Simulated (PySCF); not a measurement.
**CS2 (carbon disulfide) at M06-2X/STO-3G**

What is the vertical ionisation energy of CS2 (carbon disulfide) at M06-2X/STO-3G? Input form: a Python script.

The calculation is run with PySCF 2.14.0.

8 further runs of the same task are left out: 1 that didn't finish, 7 set aside as unsound or not needed.

### 1 The molecule

CS2: 3 atoms, total charge 0, spin state singlet. As SMILES, `S=C=S`. Geometry: relaxed at PBE0-D4/def2-TZVP.

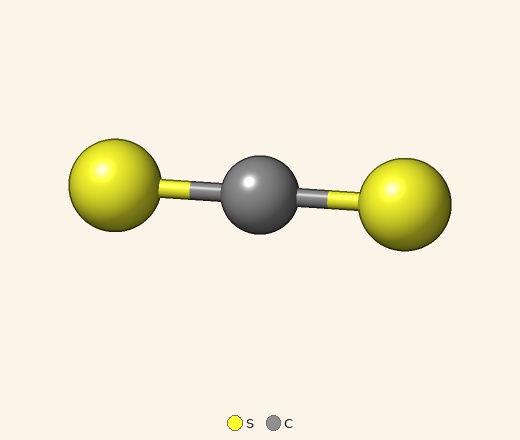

The structure, seen from a chosen angle (sulfur yellow, carbon grey).

### 2 A single-point energy at M06-2X/STO-3G

File job.py:

```python
from pyscf import gto, dft

mol = gto.Mole()
mol.atom = 'S 1.357000 -0.156000 0.729100; C -0.000000 -0.000000 -0.000000; S -1.357000 0.156000 -0.729100'
mol.basis = 'sto-3g'
mol.max_memory = 1860
mol.verbose = 4
mol.charge = 0
mol.build()

ks = dft.RKS(mol)
ks.xc = 'm06-2x'
ks.conv_tol = 1e-10
ks.grids.level = 5
ks.kernel()
if not ks.converged:
    ks = ks.newton().run(ks.mo_coeff, ks.mo_occ)

e_final = ks.e_tot
print('E(%s) = %.9f' % ('M06-2X', e_final))
```

On the command line:

```sh
$ OMP_NUM_THREADS=1 python job.py
```

Standard output:

```text
PySCF version 2.14.0

[INPUT] num. atoms = 3
[INPUT] num. electrons = 38
[INPUT] charge = 0
[INPUT] spin (= nelec alpha-beta = 2S) = 0
[INPUT] symmetry False subgroup None
[INPUT] Mole.unit = angstrom
[INPUT] Symbol           X                Y                Z      unit          X                Y                Z       unit  Magmom
[INPUT]  1 S      1.357000000000  -0.156000000000   0.729100000000 AA    2.564358351035  -0.294797275432   1.377799317420 Bohr   0.0
[INPUT]  2 C      0.000000000000   0.000000000000   0.000000000000 AA    0.000000000000   0.000000000000   0.000000000000 Bohr   0.0
[INPUT]  3 S     -1.357000000000   0.156000000000  -0.729100000000 AA   -2.564358351035   0.294797275432  -1.377799317420 Bohr   0.0

nuclear repulsion = 109.366273437988
number of shells = 13
number of NR pGTOs = 69
number of NR cGTOs = 23
basis = sto-3g
ecp = {}

******** <class 'pyscf.dft.rks.RKS'> ********
method = RKS
initial guess = minao
damping factor = 0
level_shift factor = 0
DIIS = <class 'pyscf.scf.diis.CDIIS'>
diis_start_cycle = 1
diis_space = 8
diis_damp = 0
SCF conv_tol = 1e-10
SCF conv_tol_grad = None
SCF max_cycles = 50
direct_scf = True
direct_scf_tol = 1e-13
XC library pyscf.dft.libxc version 7.0.0
    S. Lehtola, C. Steigemann, M. J.T. Oliveira, and M. A.L. Marques.,  SoftwareX 7, 1–5 (2018)
XC functionals = m06-2x
    Y. Zhao and D. G. Truhlar.,  Theor. Chem. Acc. 120, 215 (2008)
    Y. Zhao and D. G. Truhlar.,  Theor. Chem. Acc. 120, 215 (2008)
radial grids:
    Treutler-Ahlrichs [JCP 102, 346 (1995); DOI:10.1063/1.469408] (M4) radial grids

becke partition: Becke, JCP 88, 2547 (1988); DOI:10.1063/1.454033
pruning grids: <function nwchem_prune>
grids dens level: 5
symmetrized grids: False
atomic radii adjust function: <function treutler_atomic_radii_adjust>
small_rho_cutoff = 0
Set gradient conv threshold to 1e-05
Initial guess from minao.
tot grids = 129080
init E= -825.251993524809
  HOMO = -0.263900575198288  LUMO = 0.00637268415973309  gap/eV = 7.35451
cycle= 1 E= -825.152353788958  delta_E= 0.0996  |g|= 0.462  |ddm|= 2.93
  HOMO = -0.178754208553128  LUMO = 0.0711866440880181  gap/eV = 6.80124
cycle= 2 E= -825.059772703322  delta_E= 0.0926  |g|= 0.718  |ddm|= 1.45
  HOMO = -0.186490923702078  LUMO = 0.134760954749628  gap/eV = 8.74171
cycle= 3 E= -825.219004054622  delta_E= -0.159  |g|= 0.00791  |ddm|= 0.899
  HOMO = -0.186407720040697  LUMO = 0.136715310002327  gap/eV = 8.79263
cycle= 4 E= -825.219037679047  delta_E= -3.36e-05  |g|= 0.00069  |ddm|= 0.0231
  HOMO = -0.186406153986817  LUMO = 0.13642752091503  gap/eV = 8.78475
cycle= 5 E= -825.219037855601  delta_E= -1.77e-07  |g|= 0.000271  |ddm|= 0.00151
  HOMO = -0.186403593329104  LUMO = 0.136435825171389  gap/eV = 8.78491
cycle= 6 E= -825.219037877448  delta_E= -2.18e-08  |g|= 1.71e-05  |ddm|= 0.000453
  HOMO = -0.186403744422935  LUMO = 0.136438359420531  gap/eV = 8.78498
cycle= 7 E= -825.219037877534  delta_E= -8.54e-11  |g|= 1.34e-07  |ddm|= 2.99e-05
  HOMO = -0.186403744040171  LUMO = 0.136438305270938  gap/eV = 8.78498
Extra cycle  E= -825.219037877534  delta_E= -6.82e-13  |g|= 7.61e-08  |ddm|= 3.9e-07
converged SCF energy = -825.219037877534
E(M06-2X) = -825.219037878
```

It took 3.3 s on 1 thread of Arm Neoverse V1, shared host; peak memory 0.21 GiB.

### 3 The doublet cation

File job.py:

```python
from pyscf import gto, dft

molecule = gto.Mole()
molecule.atom = '''
S      2.564358    -0.294797     1.377799
C      0.000000     0.000000     0.000000
S     -2.564358     0.294797    -1.377799
'''
molecule.basis = 'sto-3g'
molecule.max_memory = 1860
molecule.spin = 1
molecule.verbose = 3
molecule.unit = 'bohr'
molecule.charge = 1
molecule.build()

mf = dft.UKS(molecule, xc='m06-2x')
mf.conv_tol = 1e-10
mf.grids.level = 5
mf.kernel()
if not mf.converged:
    mf = mf.newton().run(mf.mo_coeff, mf.mo_occ)

etot = mf.e_tot
print('E(%s) = %.9f' % ('M06-2X', etot))
```

On the command line:

```sh
$ OMP_NUM_THREADS=1 python job.py
```

Standard output:

```text
WARN: HOMO -0.263900586739056 >= LUMO -0.263900586739058

converged SCF energy = -824.954259705024  <S^2> = 0.79852808  2S+1 = 2.0479532
E(M06-2X) = -824.954259705
```

Run time: 6.9 s. Hardware: 1 thread of Arm Neoverse V1, shared host; peak memory 0.23 GiB.

### 4 Results

Level: M06-2X/STO-3G.

| quantity | value |
| --- | --- |
| singlet CS2: total energy | -825.21904 Eh |
| singlet CS2: dipole moment | 0.00 D |
| singlet CS2: HOMO energy | -5.07 eV |
| singlet CS2: LUMO energy | 3.71 eV |
| singlet CS2: HOMO–LUMO gap | 8.78 eV |
| doublet cation: total energy | -824.95426 Eh |
| doublet cation: HOMO energy (highest over α and β) | -13.44 eV |
| doublet cation: LUMO energy (lowest over α and β) | -9.39 eV |
| doublet cation: ⟨S²⟩ | 0.799 |
| vertical ionisation energy (to the doublet cation) | 7.205 eV |

Removing an electron at fixed nuclei costs 7.20 eV (695 kJ/mol). The negative HOMO energy of the first species, 5.07 eV, lies 2.13 eV below that difference. In a minimal basis such a difference can be off by several eV, whatever the method. Mulliken charges (singlet CS2) run from -0.29 on C2 to +0.15 on S1.
